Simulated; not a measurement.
# The crystal structure of Tl

Tl in the trigonal space group R3̄m; a = 3.446 Å and c = 24.946 Å. The picture shows the structure after relaxing cell and atoms with PBEsol.

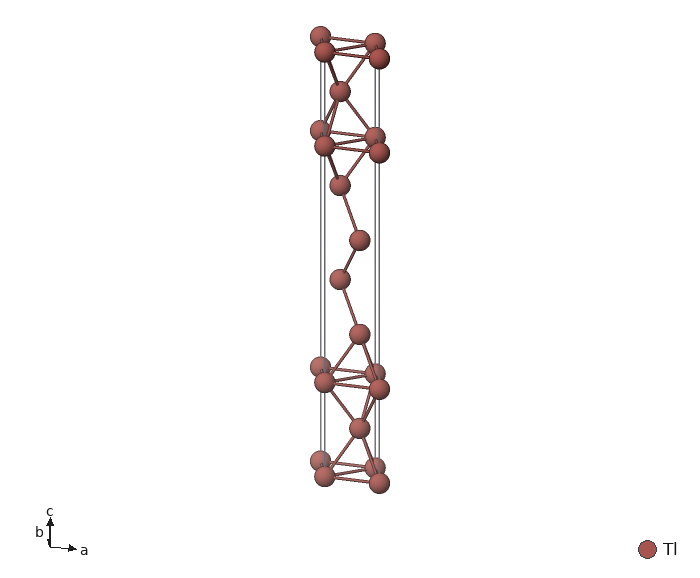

The frame is the conventional cell.

Of the 9 Tl atoms in the cell, 3 have twelve Tl neighbours, 3.43–3.45 Å away, at the corners of a cuboctahedron. The other 6 have twelve Tl neighbours, 3.38–3.45 Å away, at the corners of an anticuboctahedron.

The conventional cell holds 9 formula units in 256.5 Å³, which makes a density of 11.91 g/cm³. The run says nothing on whether this crystal structure is the stable one.

The underlying crystal structure is not the ambient form of Tl, or its cell was measured under non-ambient conditions.

Run time: 17 s on 8 threads of Arm Neoverse V2, shared host (cell relaxation, PBEsol, Tl, 3 atoms, k-mesh 18×18×18, cutoff 420 eV).
